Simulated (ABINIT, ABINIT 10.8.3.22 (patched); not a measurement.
# How the form of the self-energy moves the gap of KBr (Pm-3m)

How much does the gap of KBr (Pm-3m) depend on the approximation to the self-energy?

Program: ABINIT 10.8.3.22 (patched build). Level of theory: LDA and many-body steps on it, plane waves. Results are calculated unless marked as measured.

## Step 1: Set-up

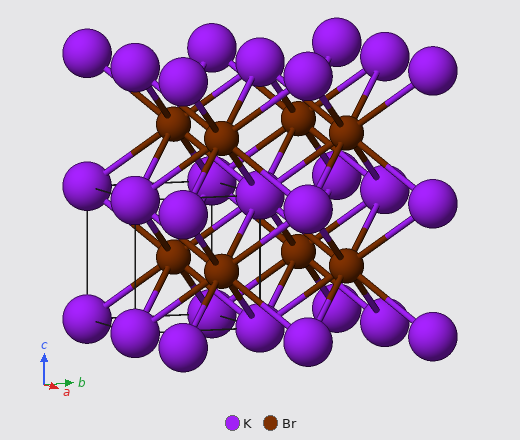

The cell as given, slightly off an axis (potassium purple, bromine brown). 2×2×2 cells are drawn. Some periodic images of atoms are drawn too.

The cell and positions are those that the Materials Project relaxed with its own functionals (PBE, PBE+U or r2SCAN), kept fixed. This is not the form that KBr usually takes at ambient conditions.

## Step 2: Empty states on the mesh, 2×2×2 mesh, 61 bands

This step: ABINIT 10.8.3.22 (patched build); DFT, LDA, plane waves, norm-conserving pseudopotentials.

The sums over transitions need many empty states on a uniform mesh; this step solves for them.

run.abi

```
acell 3*1.0 Angstrom
rprim 
  4.043499000000 0.000000000000 0.000000000000
  0.000000000000 4.043499000000 0.000000000000
  0.000000000000 0.000000000000 4.043499000000
ntypat 2
znucl 19 35
natom 2
typat 1 2
xred 
  0.000000000000 0.000000000000 0.000000000000
  0.500000000000 0.500000000000 0.500000000000
pp_dirpath "pseudos"
pseudos "K.upf, Br.upf"
ecut 32
ngkpt 2 2 2
nshiftk 1
shiftk 0 0 0
kptopt 1
chksymbreak 0
iscf -2
irdden 1
istwfk *1
nband 61
nbdbuf 4
tolwfr 1e-09
nstep 60
prtvol 0
indata_prefix "in"
outdata_prefix "out"
tmpdata_prefix "tmp"
```

On the command line:

```console
$ abinit run.abi > log
```

Numbers of over 12 decimals in the logs are rounded to 6 here.

Log:

```text
.Version 10.8.3.22 of ABINIT. v10.8.2 released Aug 2026.

 Symmetries : space group Pm -3 m (#221); Bravais cP (primitive cubic)
[... echo of the input left out ...]
== DATASET  1 ==================================================================
-   mpi_nproc: 1, omp_nthreads: -1 (-1 if OMP is not activated)

--- !DatasetInfo
iteration_state: {dtset: 1, }
dimensions: {natom: 2, nkpt: 4, mband: 61, nsppol: 1, nspinor: 1, nspden: 1, mpw: 3900, }
cutoff_energies: {ecut:  32.0, pawecutdg:  -1.0, }
[...]
1.19610    1.40974    1.42375    1.42375    1.42375    1.42847    1.42847    1.42847
   1.46362    1.46362    1.46362    1.53376    1.53376    1.53376    1.60730    1.60730
   1.60730    1.62653    1.62914    1.62914    1.65719
 prteigrs : prtvol=0 or 1, do not print more k-points.

== END DATASET(S) ==============================================================
================================================================================

 -outvars: echo values of variables after computation  --------
            nband          61
             nkpt           4
          spgroup         221
 [... the other variables as echoed above ...]

 Calculation completed.
```

Run time: 35 s. Hardware: 1 MPI rank of Arm Neoverse N1, shared host; peak memory 0.07 GiB.

Numbers from this step:

* gap: 3.473 eV
* k of the valence top: 0.5, 0.5, 0
* k of the conduction bottom: 0, 0, 0
* least direct gap: 3.741 eV
* k points computed: 4
* lowest point of the top converged band, above the valence top: 41.69 eV

On this mesh the gap is 3.473 eV.

The density comes from a self-consistent run that is not shown.

## Step 3: Screening, 2×2×2 mesh, 57 bands, screening to 122.5 eV

The RPA dielectric matrix is built and inverted for each q.

This step: RPA screening on LDA, plane waves, norm-conserving pseudopotentials.

Edit run.abi of step 2 so:

```diff
@@ -20,10 +20,11 @@
 chksymbreak 0
-iscf -2
-irdden 1
 istwfk *1
-nband 61
-nbdbuf 4
-tolwfr 1e-09
-nstep 60
-prtvol 0
+occopt 1
+irdwfk 1
+optdriver 3
+nband 57
+ecuteps 4.5
+inclvkb 2
+awtr 1
+symchi 1
 indata_prefix "in"
```

On the command line:

```console
$ abinit run.abi > log
```

Log:

```text
.Version 10.8.3.22 of ABINIT. v10.8.2 released Aug 2026.

 Symmetries : space group Pm -3 m (#221); Bravais cP (primitive cubic)
[... echo of the input left out ...]
== DATASET  1 ==================================================================
-   mpi_nproc: 1, omp_nthreads: -1 (-1 if OMP is not activated)

--- !DatasetInfo
iteration_state: {dtset: 1, }
dimensions: {natom: 2, nkpt: 4, mband: 57, nsppol: 1, nspinor: 1, nspden: 1, mpw: 3900, }
cutoff_energies: {ecut:  32.0, pawecutdg:  -1.0, }
electrons: {nelect:   1.60000000E+01, charge:   0.00000000E+00, occopt:   1.00000000E+00, tsmear:   1.00000000E-02, }

 SCREENING: Calculation of the susceptibility and dielectric matrices

 Based on a program developped by R.W. Godby, V. Olevano, G. Onida, and L. Reining.
 Incorporated in ABINIT by V. Olevano, G.-M. Rignanese, and M. Torrent.
.Using double precision arithmetic ; gwpc =  8

[... cell and pseudopotentials left out ...]
--------------------------------------------------------------------------------

 ==== K-mesh for the wavefunctions ====
 Number of points in the irreducible wedge :     4
[... list of points left out ...]
 Together with 48 symmetry operations and time-reversal symmetry
 yields     8 points in the full Brillouin Zone.

 ==== Q-mesh for the screening function ====
 Number of points in the irreducible wedge :     4
[... list of points left out ...]
 Together with 48 symmetry operations and time-reversal symmetry
 yields     8 points in the full Brillouin Zone.

 setmesh: FFT mesh size selected  =    27x   27x   27
          total number of points  =        19683

 vcoul_init : cutoff-mode = AUXILIARY_FUNCTION
 q-points for optical limit:   1
     1)      0.000010    0.000020    0.000030

- screening: taking advantage of time-reversal symmetry
- Maximum band index for partially occupied states nbvw = 8
- Remaining bands to be divided among processors   nbcw = 49
- Number of bands treated by each node ~49

 Number of electrons calculated from density =   16.0000; Expected =   16.0000
 average of density, n =  0.035863
 r_s =    1.8811
 omega_plasma =   18.2676 [eV]

 calculating chi0 at frequencies [eV] :
  1    0.000000E+00    0.000000E+00
  2    0.000000E+00    1.826759E+01

--------------------------------------------------------------------------------
  q-point number  1        q = ( 0.000000, 0.000000, 0.000000) [r.l.u.]
--------------------------------------------------------------------------------
[... chi0 elements left out ...]
 For q-point:  0.000010 0.000020 0.000030
  dielectric constant =   3.6045
  dielectric constant without local fields =   4.2534

  Average fulfillment of the sum rule on Im[epsilon] for q-point    1 :     62.94  [%]
[... wings left out ...]
  q-point number  2        q = ( 0.500000, 0.000000, 0.000000) [r.l.u.]
--------------------------------------------------------------------------------
[... chi0 elements left out ...]
  Average fulfillment of the sum rule on Im[epsilon] for q-point    2 :     72.35  [%]

 [... 2 further q-points ...]
```

The job ended after 10 s (1 MPI rank; peak memory 0.15 GiB).

This step gave:

| Quantity | Value |
| --- | --- |
| ε∞ with local fields, on this mesh, along the program's q direction | 3.604 |
| the same without local fields | 4.253 |
| plasma frequency | 18.27 eV |
| plane waves in the screening matrix | 203 |

Local fields lower ε∞ by 15 %. On a Γ-centred mesh this coarse the value itself is usually too large, while a short band sum pulls it down.

## Step 4: G0W0, Godby-Needs plasmon pole

The self-energy is evaluated for the states that the input lists, and the levels follow from it, in one-shot runs by the linearised quasiparticle equation.

This step: G0W0 on LDA, plane waves, norm-conserving pseudopotentials.

Edit run.abi of step 3 so:

```diff
@@ -23,8 +23,17 @@
 irdwfk 1
-optdriver 3
+optdriver 4
 nband 57
+gwcalctyp 0
+ecutsigx 32
+symsigma 1
+nkptgw 2
+kptgw 
+  0.5000000000 0.5000000000 0.0000000000
+  0.0000000000 0.0000000000 0.0000000000
+bdgw 
+  6 10
+  6 11
 ecuteps 4.5
-inclvkb 2
-awtr 1
-symchi 1
+irdscr 1
+ppmodel 1
 indata_prefix "in"
```

On the command line:

```console
$ abinit run.abi > log
```

Log:

```text
.Version 10.8.3.22 of ABINIT. v10.8.2 released Aug 2026.

 Symmetries : space group Pm -3 m (#221); Bravais cP (primitive cubic)
[... echo of the input left out ...]
== DATASET  1 ==================================================================
-   mpi_nproc: 1, omp_nthreads: -1 (-1 if OMP is not activated)

--- !DatasetInfo
iteration_state: {dtset: 1, }
dimensions: {natom: 2, nkpt: 4, mband: 57, nsppol: 1, nspinor: 1, nspden: 1, mpw: 3900, }
cutoff_energies: {ecut:  32.0, pawecutdg:  -1.0, }
electrons: {nelect:   1.60000000E+01, charge:   0.00000000E+00, occopt:   1.00000000E+00, tsmear:   1.00000000E-02, }

 SIGMA: Calculation of the GW corrections

 Based on a program developped by R.W. Godby, V. Olevano, G. Onida, and L. Reining.
 Incorporated in ABINIT by V. Olevano, G.-M. Rignanese, and M. Torrent.
.Using double precision arithmetic ; gwpc =  8

[... cell and pseudopotentials left out ...]
--------------------------------------------------------------------------------

 ==== K-mesh for the wavefunctions ====
 Number of points in the irreducible wedge :     4
[... list of points left out ...]
 Together with 48 symmetry operations and time-reversal symmetry
 yields     8 points in the full Brillouin Zone.

 ==== Q-mesh for screening function ====
 Number of points in the irreducible wedge :     4
[... list of points left out ...]
 Together with 48 symmetry operations and time-reversal symmetry
 yields     8 points in the full Brillouin Zone.

 vcoul_init : cutoff-mode = AUXILIARY_FUNCTION
 q-points for optical limit:   1
     1)      0.000010    0.000020    0.000030
 setmesh: FFT mesh size selected  =    40x   40x   40
          total number of points  =        64000

 Number of electrons calculated from density =   16.0000; Expected =   16.0000
 average of density, n =  0.035863
 r_s =    1.8811
 omega_plasma =   18.2676 [eV]

 === KS Band Gaps ===
  >>>> For spin  1
   Minimum direct gap =   3.7415 [eV], located at k-point      :   0.0000  0.0000  0.0000
   Fundamental gap    =   3.4734 [eV], Top of valence bands at :   0.5000  0.5000  0.0000
                                       Bottom of conduction at :   0.0000  0.0000  0.0000
 SIGMA fundamental parameters:
 PLASMON POLE MODEL  1
 number of plane-waves for SigmaX                 3887
 number of plane-waves for SigmaC and W            203
 number of plane-waves for wavefunctions          3887
 number of bands                                    57
 number of independent spin polarizations            1
 number of spinorial components                      1
 number of k-points in IBZ                           4
 number of q-points in IBZ                           4
 number of symmetry operations                      48
 number of k-points in BZ                            8
 number of q-points in BZ                            8
 number of frequencies for dSigma/dE                 9
 frequency step for dSigma/dE [eV]                0.25
 number of omega for Sigma on real axis              0
 max omega for Sigma on real axis  [eV]           0.00
 zcut for avoiding poles [eV]                     0.10

 EPSILON^-1 parameters (SCR file):
 dimension of the eps^-1 matrix on file            203
 dimension of the eps^-1 matrix used               203
 number of plane-waves for wavefunctions          3887
 number of bands                                    57
 number of q-points in IBZ                           4
 number of frequencies                               2
 number of real frequencies                          1
 number of imag frequencies                          1

 matrix elements of self-energy operator (all in [eV])

 Perturbative Calculation

--- !SelfEnergy_ee
iteration_state: {dtset: 1, }
kpoint     : [   0.500,    0.500,    0.000, ]
spin       : 1
KS_gap     :    4.912
QP_gap     :    7.362
Delta_QP_KS:    2.449
data: !SigmaeeData |
     Band     E0 <VxcDFT>   SigX SigC(E0)      Z dSigC/dE  Sig(E)    E-E0       E
        6  -0.485 -11.786 -15.596   2.353   0.792  -0.262 -12.940  -1.154  -1.640
        7  -0.485 -11.786 -15.596   2.353   0.792  -0.262 -12.940  -1.154  -1.640
        8   0.934 -12.877 -16.623   2.392   0.807  -0.238 -13.970  -1.093  -0.159
        9   5.846  -7.855  -3.158  -3.097   0.847  -0.180  -6.499   1.356   7.202
       10   7.173  -9.021  -3.831  -3.116   0.844  -0.186  -7.271   1.750   8.923

--- !SelfEnergy_ee
iteration_state: {dtset: 1, }
kpoint     : [   0.000,    0.000,    0.000, ]
spin       : 1
KS_gap     :    3.741
QP_gap     :    6.106
Delta_QP_KS:    2.365
data: !SigmaeeData |
     Band     E0 <VxcDFT>   SigX SigC(E0)      Z dSigC/dE  Sig(E)    E-E0       E
        6   0.666 -12.659 -16.413   2.367   0.807  -0.238 -13.779  -1.120  -0.454
        7   0.666 -12.659 -16.413   2.367   0.807  -0.238 -13.779  -1.120  -0.454
        8   0.666 -12.659 -16.413   2.367   0.807  -0.238 -13.779  -1.120  -0.454
        9   4.407  -7.880  -3.262  -3.146   0.846  -0.182  -6.635   1.245   5.652
       10   6.528  -8.328  -3.363  -3.072   0.847  -0.181  -6.725   1.603   8.130
       11   6.528  -8.328  -3.363  -3.072   0.847  -0.181  -6.725   1.603   8.130

== END DATASET(S) ==============================================================
================================================================================

 -outvars: echo values of variables after computation  --------
           etotal      0.0000000000E+00
            nband          57
             nkpt           4
          spgroup         221
 [... the other variables as echoed above ...]

 Calculation completed.
```

Wall time 14 s (1 MPI rank); peak memory 0.17 GiB.

This step gave:

```yaml
g0w0_gap_on_the_points_computed: 5.811 eV
starting_gap_on_the_mesh: 3.473 eV
k_of_the_valence_top: 0.5, 0.5, 0
k_of_the_conduction_bottom: 0, 0, 0
z_at_the_valence_top: 0.807
z_at_the_conduction_bottom: 0.846
least_direct_g0w0_gap_on_the_computed_points: 6.106 eV
```

The gap on the mesh goes from 3.47 eV to 5.81 eV, a correction of +2.34 eV.

## Step 5: G0W0, Hybertsen-Louie plasmon pole

Edit run.abi of step 4 so:

```diff
@@ -37,3 +37,3 @@
 irdscr 1
-ppmodel 1
+ppmodel 2
 indata_prefix "in"
```

On the command line:

```console
$ abinit run.abi > log
```

Log:

```text
.Version 10.8.3.22 of ABINIT. v10.8.2 released Aug 2026.

 Symmetries : space group Pm -3 m (#221); Bravais cP (primitive cubic)
[... echo of the input left out ...]
== DATASET  1 ==================================================================
-   mpi_nproc: 1, omp_nthreads: -1 (-1 if OMP is not activated)

--- !DatasetInfo
iteration_state: {dtset: 1, }
dimensions: {natom: 2, nkpt: 4, mband: 57, nsppol: 1, nspinor: 1, nspden: 1, mpw: 3900, }
cutoff_energies: {ecut:  32.0, pawecutdg:  -1.0, }
electrons: {nelect:   1.60000000E+01, charge:   0.00000000E+00, occopt:   1.00000000E+00, tsmear:   1.00000000E-02, }

 SIGMA: Calculation of the GW corrections

 Based on a program developped by R.W. Godby, V. Olevano, G. Onida, and L. Reining.
 Incorporated in ABINIT by V. Olevano, G.-M. Rignanese, and M. Torrent.
.Using double precision arithmetic ; gwpc =  8

[... cell and pseudopotentials left out ...]
--------------------------------------------------------------------------------

 ==== K-mesh for the wavefunctions ====
 Number of points in the irreducible wedge :     4
[... list of points left out ...]
 Together with 48 symmetry operations and time-reversal symmetry
 yields     8 points in the full Brillouin Zone.

 ==== Q-mesh for screening function ====
 Number of points in the irreducible wedge :     4
[... list of points left out ...]
 Together with 48 symmetry operations and time-reversal symmetry
 yields     8 points in the full Brillouin Zone.

 vcoul_init : cutoff-mode = AUXILIARY_FUNCTION
 q-points for optical limit:   1
     1)      0.000010    0.000020    0.000030
 setmesh: FFT mesh size selected  =    40x   40x   40
          total number of points  =        64000

 Number of electrons calculated from density =   16.0000; Expected =   16.0000
[...]
number of omega for Sigma on real axis              0
 max omega for Sigma on real axis  [eV]           0.00
 zcut for avoiding poles [eV]                     0.10

 EPSILON^-1 parameters (SCR file):
 dimension of the eps^-1 matrix on file            203
 dimension of the eps^-1 matrix used               203
 number of plane-waves for wavefunctions          3887
 number of bands                                    57
 number of q-points in IBZ                           4
 number of frequencies                               2
 number of real frequencies                          1
 number of imag frequencies                          1

 matrix elements of self-energy operator (all in [eV])

 Perturbative Calculation

--- !SelfEnergy_ee
iteration_state: {dtset: 1, }
kpoint     : [   0.500,    0.500,    0.000, ]
spin       : 1
KS_gap     :    4.912
QP_gap     :    7.437
Delta_QP_KS:    2.525
data: !SigmaeeData |
     Band     E0 <VxcDFT>   SigX SigC(E0)      Z dSigC/dE  Sig(E)    E-E0       E
        6  -0.485 -11.786 -15.596   2.052   0.855  -0.170 -13.289  -1.503  -1.989
        7  -0.485 -11.786 -15.596   2.052   0.855  -0.170 -13.289  -1.503  -1.989
        8   0.934 -12.877 -16.623   2.156   0.856  -0.169 -14.237  -1.360  -0.426
[...]
--- !SelfEnergy_ee
iteration_state: {dtset: 1, }
kpoint     : [   0.000,    0.000,    0.000, ]
spin       : 1
KS_gap     :    3.741
QP_gap     :    6.200
Delta_QP_KS:    2.459
data: !SigmaeeData |
     Band     E0 <VxcDFT>   SigX SigC(E0)      Z dSigC/dE  Sig(E)    E-E0       E
[...]
10   6.528  -8.328  -3.363  -3.309   0.872  -0.146  -6.884   1.444   7.972
       11   6.528  -8.328  -3.363  -3.309   0.872  -0.146  -6.884   1.444   7.972

== END DATASET(S) ==============================================================
================================================================================

 -outvars: echo values of variables after computation  --------
           etotal      0.0000000000E+00
            nband          57
             nkpt           4
          spgroup         221
 [... the other variables as echoed above ...]

 Calculation completed.
```

It took 14 s on 1 MPI rank; peak memory 0.17 GiB.

This step gave:

```
G0W0 gap on the points computed              : 5.904 eV
starting gap on the mesh                     : 3.473 eV
k of the valence top                         : 0.5, 0.5, 0
k of the conduction bottom                   : 0, 0, 0
Z at the valence top                         : 0.856
Z at the conduction bottom                   : 0.872
least direct G0W0 gap on the computed points : 6.201 eV
```

Against G0W0 in ABINIT (2×2×2 mesh, 57 bands, screening to 122.5 eV, Godby-Needs plasmon pole), the gap moves by +0.093 eV.

## Step 6: G0W0, von der Linden-Horsch plasmon pole

Edit run.abi of step 5 so:

```diff
@@ -37,3 +37,3 @@
 irdscr 1
-ppmodel 2
+ppmodel 3
 indata_prefix "in"
```

On the command line:

```console
$ abinit run.abi > log
```

Log:

```text
.Version 10.8.3.22 of ABINIT. v10.8.2 released Aug 2026.

 Symmetries : space group Pm -3 m (#221); Bravais cP (primitive cubic)
[... echo of the input left out ...]
== DATASET  1 ==================================================================
-   mpi_nproc: 1, omp_nthreads: -1 (-1 if OMP is not activated)

--- !DatasetInfo
iteration_state: {dtset: 1, }
dimensions: {natom: 2, nkpt: 4, mband: 57, nsppol: 1, nspinor: 1, nspden: 1, mpw: 3900, }
cutoff_energies: {ecut:  32.0, pawecutdg:  -1.0, }
[...]
Band     E0 <VxcDFT>   SigX SigC(E0)      Z dSigC/dE  Sig(E)    E-E0       E
[...]
10   6.528  -8.328  -3.363  -3.279   0.886  -0.128  -6.833   1.495   8.023
       11   6.528  -8.328  -3.363  -3.279   0.886  -0.128  -6.833   1.495   8.023

== END DATASET(S) ==============================================================
================================================================================

 -outvars: echo values of variables after computation  --------
           etotal      0.0000000000E+00
            nband          57
             nkpt           4
          spgroup         221
 [... the other variables as echoed above ...]

 Calculation completed.
```

Elapsed: 7 s, on 1 MPI rank; peak memory 0.17 GiB.

This step gave:

```yaml
g0w0_gap_on_the_points_computed: 5.912 eV
starting_gap_on_the_mesh: 3.473 eV
k_of_the_valence_top: 0.5, 0.5, 0
k_of_the_conduction_bottom: 0, 0, 0
least_direct_g0w0_gap_on_the_computed_points: 6.223 eV
```

Against G0W0 in ABINIT (2×2×2 mesh, 57 bands, screening to 122.5 eV, Godby-Needs plasmon pole), the gap moves by +0.101 eV.

(Part 1 of 3 ends here.)

[Paths, hosts, dates, memory and timing lines, banners, echoed tables and standing remarks are left out of the program output.]

[Logs are printed without paths, hosts, clocks, repeated set-up lines and the standing remarks that a program may print on its own settings, such as how far it seeks lower states.]

[Runs of the session that timed out or met a known fault of the program may be left out.]

[Hosts, paths, dates, database ids (printed as entryN), source tags and the programs' standing remarks are cut or masked in the printed files.]

[G0W0 gaps are taken among the corrected bands and points alone; a level outside them can change the order at an edge.]

[Where the unnamed code stands beside ABINIT at settings called matched, ABINIT's density can come from a denser mesh and the files from another edition; pairs whose starting gaps differed by over 0.03 eV were left out, so agreement reads better than it is.]
